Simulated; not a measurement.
## Single-point calculation, with input and output: C$_{5}$H$_{2}$AlClF$_{6}$O$_{3}$

- system: C$_{5}$H$_{2}$AlClF$_{6}$O$_{3}$, SMILES [OH][Al-]1([Cl])[O]C(C(F)(F)F)=CC(C(F)(F)F)=[O+]1
- method: RKS PBE/ANO-RCC-VTZP

Some settings of this run were made unusual or wrong on purpose. The geometry comes from this level: PBE0-D4/def2-TZVP.

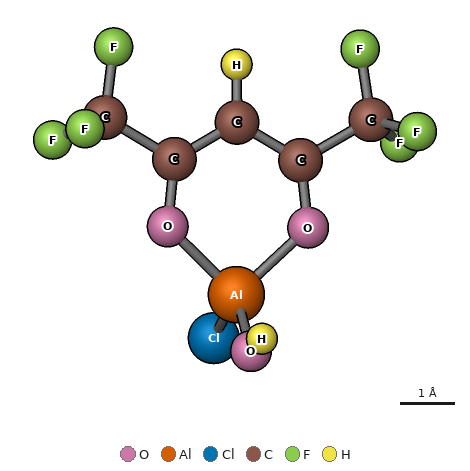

**Figure 1.** The input geometry (ball-and-stick view, seen at a tilt). Sticks mark near contacts.

### Input file
```yaml
crystal:
  periodic: [false, false, false]
  atoms:
    - {symbol: O, position_ang: [0.162118, -0.389336, 3.459370]}
    - {symbol: Al, position_ang: [-0.620733, 0.245644, 2.114353]}
    - {symbol: Cl, position_ang: [-2.349272, 1.383671, 2.409842]}
    - {symbol: O, position_ang: [0.500925, 1.193785, 1.015279]}
    - {symbol: C, position_ang: [0.664893, 1.019587, -0.221665]}
    - {symbol: C, position_ang: [1.597491, 2.051193, -0.871079]}
    - {symbol: F, position_ang: [1.134957, 3.276000, -0.659308]}
    - {symbol: F, position_ang: [1.705547, 1.861770, -2.183615]}
    - {symbol: F, position_ang: [2.809666, 1.953488, -0.332674]}
    - {symbol: C, position_ang: [0.113235, 0.003556, -0.990390]}
    - {symbol: C, position_ang: [-0.670878, -0.967614, -0.382493]}
    - {symbol: C, position_ang: [-1.218721, -2.138332, -1.210118]}
    - {symbol: F, position_ang: [-2.539732, -2.188717, -1.103378]}
    - {symbol: F, position_ang: [-0.709700, -3.279521, -0.754789]}
    - {symbol: F, position_ang: [-0.903297, -2.023050, -2.497566]}
    - {symbol: O, position_ang: [-0.986011, -1.018505, 0.836275]}
    - {symbol: H, position_ang: [0.951958, -0.922675, 3.469943]}
    - {symbol: H, position_ang: [0.319954, -0.049945, -2.046285]}
basis:
  gaussian: {orbitals: ANO-RCC-VTZP, final_grid: {core_spheres: 1, valence_spheres: 1, degree: 3}}
hamiltonian: {xc: {name: PBE}}
```

Machine: 10 CPU threads, shared host.

Launched with:
```bash
dft run in.yaml --threads 10 --pin off --events-out ev --progress --plain --max-ram 110592MiB --backend cuda --devices 0, --max-vram 75GiB
```

### Output
```
Functional definition: PBE
  name "PBE"
  cite "Perdew, Burke & Ernzerhof, Phys. Rev. Lett. 77, 3865 (1996) doi:10.1103/PhysRevLett.77.3865"
  parent pbe
  parameter kappa = 0.804
  parameter beta = 0.06672455060314922
  exchange = pbe_x(kappa = kappa, mu = beta*pi^2/3)
  correlation = pbe_c(beta = beta)
3763 factors; their error is unknown
mean field evaluation 1: about -46815.3662 eV, gradient 1.1e2 eV
mean field evaluation 2: about -46709.1017 eV, gradient 2.2e2 eV
mean field evaluation 4: about -46834.1406 eV, gradient 1.1e1 eV
mean field evaluation 8: about -46834.4578 eV, gradient 5.8e-1 eV
mean field evaluation 16: about -47460.5346 eV, gradient 5.2e1 eV
mean field evaluation 32: about -47510.0934 eV, gradient 3.5e0 eV
mean field evaluation 64: about -47510.2536 eV, gradient 2.2e-2 eV
mean field evaluation 96: about -47510.0871 eV, gradient 3.1e0 eV
a density is far from that of the atoms, so the factors are made again for it
5161 factors; integrals over basis functions are off by at most 6.2e-5 eV
mean field evaluation 128: about -46417.2084 eV, gradient 4.0e2 eV
mean field evaluation 160: about -47510.0624 eV, gradient 5.2e-1 eV
mean field -47510.07062510 eV, -1745.9628919900 hartree, gradient 9.8e-6 eV, S^2 0.000000; 0 other end points of the search recorded, 0 dependent functions left out
reference -47510.07062615 eV, -1745.9628920285 hartree; 70, 70 occupied and 446, 446 virtual orbitals, 5161 factors
Total energy: -47510.07062615 eV, -1745.9628920285 hartree
Relativity: scalar
```

### Outcome

```tsv
quantity	value
outcome	converged
total energy	−47510.0706 eV
SCF solution under orbital rotations	stable
wall time	49 s (CPU time 2.8 min)
peak memory	2.1 GiB
```

### Diagnosis

A setting was made wrong on purpose: grid. The program still converged, but the numbers can't be taken as results for the intended system.

Hardware used: one NVIDIA H100 GPU, with 10 threads of AMD EPYC 7R13. The machine was shared with other jobs. The program was a development build.
